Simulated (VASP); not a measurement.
# Band structure of Co by spin

Cobalt (Co) (space group P6₃/mmc, No. 194), with a = 2.507 Å and c = 4.070 Å. Calculated in VASP with the r²SCAN functional (18 × 18 × 10 k-points). The cell of 2 atoms carries a moment of 3.56 μB. Zero is the Fermi level, the same for both spins.

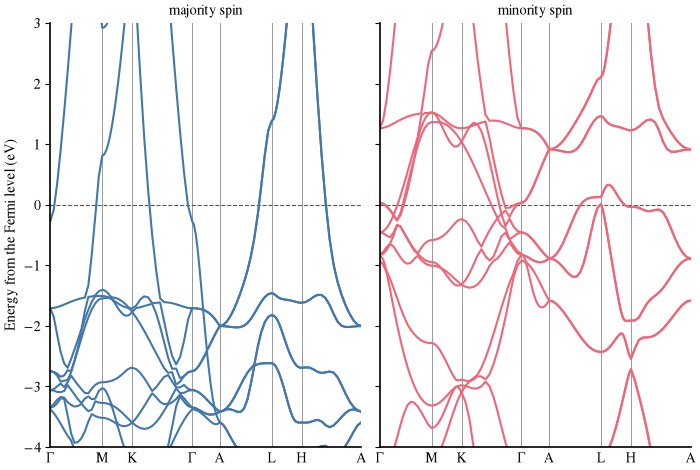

Two majority bands cross the Fermi level. Six minority bands cross the Fermi level. The bands are those of this one magnetic state; whether another order of the moments lies lower isn't tested here.

The run (VASP, SCF and bands, r2SCAN, spin-polarised, Co, 2 atoms, k-mesh 18×18×10, cutoff 400 eV) took 2.1 min on 2 MPI ranks of Intel Xeon 6975P-C (Granite Rapids), shared host.
